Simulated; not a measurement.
# Infrared lines of BaO

BaO, cubic, space group Fm3̄m (No. 225), with a = 5.544 Å. Zone-centre modes computed with r²SCAN by linear response (a plane-wave cutoff of 500 eV and 8 × 8 × 8 k-points), at the computed lattice constants. Each line is drawn with a width of 4 cm⁻¹, chosen for the plot; the lines are those of transverse modes, and the longitudinal ones of polar modes lie higher.

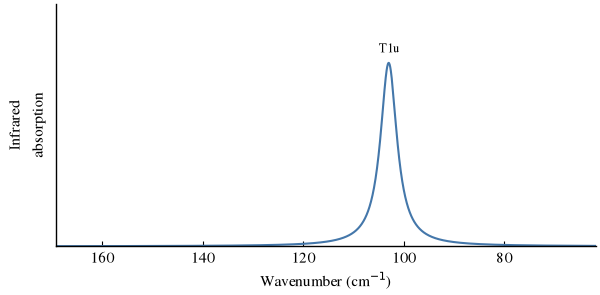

With two atoms in the primitive cell there are 3 optical modes. The two transverse ones lie at 103.0 cm⁻¹; the longitudinal one is lifted by its electric field. The vibrations raise the dielectric constant from 3.88 (electrons alone) to 59.7. By the Lyddane–Sachs–Teller relation the longitudinal partner of the single infrared mode then lies at 404 cm⁻¹.

Measured cost: 29 s on 4 threads of Arm Neoverse N1, shared host (DFPT phonons, r2SCAN, BaO, 2 atoms, k-mesh 8×8×8, cutoff 500 eV).
